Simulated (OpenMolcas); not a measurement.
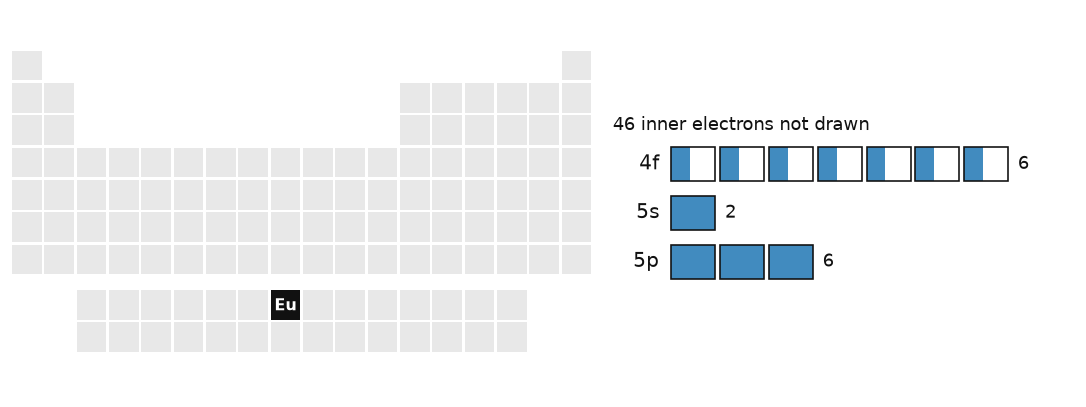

Left, the place of europium in the periodic table; right, the outer shells of the leading configuration of the lowest level: a box for each of the 2l + 1 orbitals, shaded by the share of the shell that is filled, with the electron count at the right.

Run report: Eu³⁺, multiconfigurational calculation (part 1 of 2)

System: Eu³⁺, among 8 point charges of −1 e at 2.78 Å, hexagonal bipyramid (D6h), axial distortion 1.13, whose field is part of the energies.
Method: state-averaged CASSCF, active space 6 electrons in the shell 4f, basis ANO-RCC-VDZP, DKH2 scalar Hamiltonian, spin-orbit coupling by RASSI with atomic mean-field integrals (OpenMolcas).

The input:
```
&GATEWAY
Coord
1

Eu 0.0 0.0 0.0
Basis=ANO-RCC-VDZP
Group=XYZ
NoMove
AngMom=0.0 0.0 0.0
AMFI
XField
4 Angstrom 0
2.780000 0.000000 0.000000 -1.000000
1.390000 2.407551 0.000000 -1.000000
1.390000 -2.407551 0.000000 -1.000000
0.000000 0.000000 3.141400 -1.000000
&SEWARD
&RASSCF
FileOrb=start.orb
Symmetry=1
Spin=7
nActEl=6 0 0
Inactive=15 12
Ras2=0 7
CIRoot=7 7 1
SDav=7
CIMx=300
Iter=120 100
PrWF=0.3
OrbListing=Nothing
MaxOrb=0
>>> COPY $Project.JobIph JOB001
&RASSCF
FileOrb=start.orb
Symmetry=1
Spin=5
nActEl=6 0 0
Inactive=15 12
Ras2=0 7
CIRoot=140 140 1
SDav=140
CIMx=300
Iter=120 100
PrWF=0.3
OrbListing=Nothing
MaxOrb=0
CIOnly
>>> COPY $Project.JobIph JOB002
&RASSCF
FileOrb=start.orb
Symmetry=1
Spin=3
nActEl=6 0 0
Inactive=15 12
Ras2=0 7
CIRoot=162 162 1
SDav=588
CIMx=300
Iter=120 100
PrWF=0.3
OrbListing=Nothing
MaxOrb=0
CIOnly
>>> COPY $Project.JobIph JOB003
&RASSI
NrOfJobIphs=2 7 77
1 2 3 4 5 6 7
1 2 3 4 5 6 7 8 9 10 11 12 13 14 15 16 17 18 19 20 21 22 23 24 25 26 27
28 29 30 31 32 33 34 35 36 37 38 39 40 41 42 43 44 45 46 47 48 49 50 51
52 53 54 55 56 57 58 59 60 61 62 63 64 65 66 67 68 69 70 71 72 73 74 75
76 77
IphNames
JOB001
JOB002
EJob
SpinOrbit
DIPRint=1.0
SOCoupling=1000.0
Subsets=2
Property=9
'ANGMOM' 1 'ANGMOM' 2 'ANGMOM' 3 'MLTPL  1' 1 'MLTPL  1' 2 'MLTPL  1' 3
'AMFI' 1 'AMFI' 2 'AMFI' 3
SOProperty=3
'ANGMOM' 1 'ANGMOM' 2 'ANGMOM' 3
```

The file start.orb holds starting orbitals from an earlier step. A driver script formed the levels outside the program, from RASSI's spin-orbit matrix and the active-space energies, averaged over the components of each term or state.

Hardware: 1 thread of Arm Neoverse V1, 24 GiB of memory available, shared host.

Run as:
```bash
OMP_NUM_THREADS=1 MOLCAS_MEM=2252 MOLCAS_PROJECT=a pymolcas a.inp > a.log  # once for each step of the input, in one work folder
```

Output (extracts):
```
--- SEWARD ---
Basis set label: EU.ANO-RCC...7S6P4D2F1G.

      Electronic valence basis set:
      ------------------
      Associated Effective Charge  63.000000 au
      Associated Actual Charge     63.000000 au
      Nuclear Model: Point charge

      Shell  nPrim  nBasis  Cartesian Spherical Contaminant
         s      25       7        X
         p      22       6        X
         d      15       4                 X
         f      11       2                 X
         g       4       1                 X
                  Relativistic Douglas-Kroll-Hess integrals:
                    - DKH order of Hamiltonian: 2
                    - DKH order of Properties : 0
                  Atomic mean-field integrals
--- RASSCF ---
Wave function specifications:
      -----------------------------

      Number of closed shell electrons          54
      Number of electrons in active shells       6
      Max number of holes in RAS1 space          0
      Max nr of electrons in RAS3 space          0
      Number of inactive orbitals               27
      Number of active orbitals                  7
      Number of secondary orbitals              34
      Spin quantum number                      3.0
      State symmetry                             1
Orbital specifications:
      -----------------------

      Symmetry species                           1   2
                                                ag  au
      Frozen orbitals                            0   0
      Inactive orbitals                         15  12
      Active orbitals                            0   7
      RAS1 orbitals                              0   0
      RAS2 orbitals                              0   7
      RAS3 orbitals                              0   0
      Secondary orbitals                        21  13
      Deleted orbitals                           0   0
      Number of basis functions                 36  32
      Number of CSFs                             7
      Number of root(s) required                 7
      Iter CI   SX   CI       RASSCF       Energy    max ROT     max BLB   max BLB  Level Ln srch  Step   QN
          iter iter root      energy       change     param      element    value   shift minimum  type update
 Nr of preliminary CI iterations:   1
      Total energies have been shifted. Add               -10000.00 au
        1   1    7    0  -837.80413234    0.00E+00  -9.45E-02   10  23 2 -3.00E-01*  0.00   0.00    SX    NO
        2   1    8    0  -837.91238890   -1.08E-01*  7.23E-02   10  23 1 -1.48E-01*  0.26   0.00    SX    NO
        3   1    8    0  -837.94216794   -2.98E-02*  5.12E-02    9  25 2  1.03E-01*  0.00   0.00    SX    NO
        4   1    8    0  -837.94985398   -7.69E-03*  4.09E-02   12  25 2  7.59E-02*  0.18   0.00    SX    NO
        5   1    8    0  -837.95658539   -6.73E-03*  1.58E-02    9  25 2  5.88E-02*  0.02   0.58    LS   YES
        6   1    7    0  -837.96489695   -8.31E-03* -1.46E-03    9  25 2  6.89E-03*  0.08   1.10    QN   YES
        7   1    5    0  -837.96496257   -6.56E-05*  4.21E-04   12  25 1  2.12E-04*  0.08   1.02    QN   YES
        8   1    5    0  -837.96496266   -8.93E-08*  1.87E-04   17  20 2  1.41E-04*  0.08   0.62    QN   YES
        9   1    4    0  -837.96496272   -6.28E-08*  2.40E-06   12  25 2  9.02E-06   0.08   1.00    QN   YES
       10   1    3    0  -837.96496272   -6.37E-11   2.02E-06   12  25 2  1.35E-06   0.08   1.05    QN   YES
      Convergence after 10 iterations
       11   1    3    0  -837.96496272   -2.55E-11   2.02E-06   16  22 2 -6.03E-07   0.08   1.05    QN   YES
      Natural orbitals and occupation numbers for root  1
      sym 2:   1.000000   1.000000   1.000000   1.000000   1.000000   1.000000   0.000000
      Natural orbitals and occupation numbers for root  2
      sym 2:  -0.000000   1.000000   1.000000   1.000000   1.000000   1.000000   1.000000
      Natural orbitals and occupation numbers for root  3
      sym 2:   1.000000   1.000000   1.000000   1.000000   1.000000   0.000000   1.000000
::    RASSCF root number  1 Total energy: -10837.96720586
::    RASSCF root number  2 Total energy: -10837.96697430
::    RASSCF root number  3 Total energy: -10837.96462852
::    RASSCF root number  4 Total energy: -10837.96462852
::    RASSCF root number  5 Total energy: -10837.96383021
::    RASSCF root number  6 Total energy: -10837.96383021
::    RASSCF root number  7 Total energy: -10837.96364144
--- RASSCF ---
Wave function specifications:
      -----------------------------

      Number of closed shell electrons          54
      Number of electrons in active shells       6
      Max number of holes in RAS1 space          0
      Max nr of electrons in RAS3 space          0
      Number of inactive orbitals               27
      Number of active orbitals                  7
      Number of secondary orbitals              34
      Spin quantum number                      2.0
      State symmetry                             1
Orbital specifications:
      -----------------------

      Symmetry species                           1   2
                                                ag  au
      Frozen orbitals                            0   0
      Inactive orbitals                         15  12
      Active orbitals                            0   7
      RAS1 orbitals                              0   0
      RAS2 orbitals                              0   7
      RAS3 orbitals                              0   0
      Secondary orbitals                        21  13
      Deleted orbitals                           0   0
      Number of basis functions                 36  32
      Number of CSFs                           140
      Number of root(s) required               140
      Iter CI   SX   CI       RASSCF       Energy    max ROT     max BLB   max BLB  Level Ln srch  Step   QN
          iter iter root      energy       change     param      element    value   shift minimum  type update
 Nr of preliminary CI iterations:   1
        1   1    0    0-10837.74165443    0.00E+00   0.00E+00   16  29 2 -1.74E-02*  0.00   0.00    SX    NO
      Natural orbitals and occupation numbers for root  1
      sym 2:   0.764149   0.897030   0.905247   0.924229   0.905428   0.826246   0.777671
      Natural orbitals and occupation numbers for root  2
      sym 2:   0.777691   0.826248   0.905966   0.924233   0.904705   0.897024   0.764134
      Natural orbitals and occupation numbers for root  3
      sym 2:   0.925334   0.911578   0.819490   0.768629   0.786193   0.880257   0.908519
::    RASSCF root number  1 Total energy: -10837.85473162
::    RASSCF root number  2 Total energy: -10837.85473162
::    RASSCF root number  3 Total energy: -10837.85424192
::    RASSCF root number  4 Total energy: -10837.85424192
::    RASSCF root number  5 Total energy: -10837.85394043
::    RASSCF root number  6 Total energy: -10837.83875835
::    RASSCF root number  7 Total energy: -10837.83875835
::    RASSCF root number  8 Total energy: -10837.83870716
::    RASSCF root number  9 Total energy: -10837.83870716
::    RASSCF root number 10 Total energy: -10837.83869369
::    RASSCF root number 11 Total energy: -10837.83868813
::    RASSCF root number 12 Total energy: -10837.83863352
::    RASSCF root number 13 Total energy: -10837.83855203
::    RASSCF root number 14 Total energy: -10837.83847548
::    RASSCF root number 15 Total energy: -10837.83847548
::    RASSCF root number 16 Total energy: -10837.83842396
::    RASSCF root number 17 Total energy: -10837.83842396
::    RASSCF root number 18 Total energy: -10837.83838672
::    RASSCF root number 19 Total energy: -10837.83838672
::    RASSCF root number 20 Total energy: -10837.83836947
::    RASSCF root number 21 Total energy: -10837.83780582
::    RASSCF root number 22 Total energy: -10837.83780582
::    RASSCF root number 23 Total energy: -10837.83368406
::    RASSCF root number 24 Total energy: -10837.83368406
::    RASSCF root number 25 Total energy: -10837.83280816
::    RASSCF root number 26 Total energy: -10837.83276574
::    RASSCF root number 27 Total energy: -10837.83231848
::    RASSCF root number 28 Total energy: -10837.83231848
::    RASSCF root number 29 Total energy: -10837.83214797
::    RASSCF root number 30 Total energy: -10837.83214797
--- RASSCF ---
Wave function specifications:
      -----------------------------

      Number of closed shell electrons          54
      Number of electrons in active shells       6
      Max number of holes in RAS1 space          0
      Max nr of electrons in RAS3 space          0
      Number of inactive orbitals               27
      Number of active orbitals                  7
      Number of secondary orbitals              34
      Spin quantum number                      1.0
      State symmetry                             1
Orbital specifications:
      -----------------------

      Symmetry species                           1   2
                                                ag  au
      Frozen orbitals                            0   0
      Inactive orbitals                         15  12
      Active orbitals                            0   7
      RAS1 orbitals                              0   0
      RAS2 orbitals                              0   7
      RAS3 orbitals                              0   0
      Secondary orbitals                        21  13
      Deleted orbitals                           0   0
      Number of basis functions                 36  32
      Number of CSFs                           588
      Number of root(s) required               162
      Iter CI   SX   CI       RASSCF       Energy    max ROT     max BLB   max BLB  Level Ln srch  Step   QN
          iter iter root      energy       change     param      element    value   shift minimum  type update
 Nr of preliminary CI iterations:   1
        1   1    0    0-10837.73412888    0.00E+00   0.00E+00   16  29 2 -1.89E-02*  0.00   0.00    SX    NO
      Natural orbitals and occupation numbers for root  1
      sym 2:   0.857779   0.859385   0.860392   0.862635   0.860392   0.859385   0.840032
      Natural orbitals and occupation numbers for root  2
      sym 2:   0.850607   0.860290   0.859877   0.870927   0.867671   0.862498   0.828131
      Natural orbitals and occupation numbers for root  3
      sym 2:   0.850938   0.860335   0.867810   0.870938   0.859465   0.862442   0.828073
::    RASSCF root number  1 Total energy: -10837.76100193
::    RASSCF root number  2 Total energy: -10837.76098334
::    RASSCF root number  3 Total energy: -10837.76098334
::    RASSCF root number  4 Total energy: -10837.75635104
::    RASSCF root number  5 Total energy: -10837.75633433
::    RASSCF root number  6 Total energy: -10837.75633433
::    RASSCF root number  7 Total energy: -10837.75628695
::    RASSCF root number  8 Total energy: -10837.75628695
::    RASSCF root number  9 Total energy: -10837.75624223
::    RASSCF root number 10 Total energy: -10837.75610751
::    RASSCF root number 11 Total energy: -10837.75602407
::    RASSCF root number 12 Total energy: -10837.75602407
::    RASSCF root number 13 Total energy: -10837.75586043
::    RASSCF root number 14 Total energy: -10837.75586043
::    RASSCF root number 15 Total energy: -10837.75565292
::    RASSCF root number 16 Total energy: -10837.75564664
::    RASSCF root number 17 Total energy: -10837.75539622
::    RASSCF root number 18 Total energy: -10837.75539622
::    RASSCF root number 19 Total energy: -10837.75510445
::    RASSCF root number 20 Total energy: -10837.75510445
::    RASSCF root number 21 Total energy: -10837.75478626
::    RASSCF root number 22 Total energy: -10837.75478625
::    RASSCF root number 23 Total energy: -10837.75446609
::    RASSCF root number 24 Total energy: -10837.75446609
::    RASSCF root number 25 Total energy: -10837.75418398
::    RASSCF root number 26 Total energy: -10837.75418398
::    RASSCF root number 27 Total energy: -10837.75130068
::    RASSCF root number 28 Total energy: -10837.75130068
::    RASSCF root number 29 Total energy: -10837.75129077
::    RASSCF root number 30 Total energy: -10837.75129077
```

(Continued in part 2.) Outcome of the run: converged.

Timing: the OpenMolcas run behind this took 59 s (wall time) on one thread of Arm Neoverse V1. The machine was shared, so the time is rough.
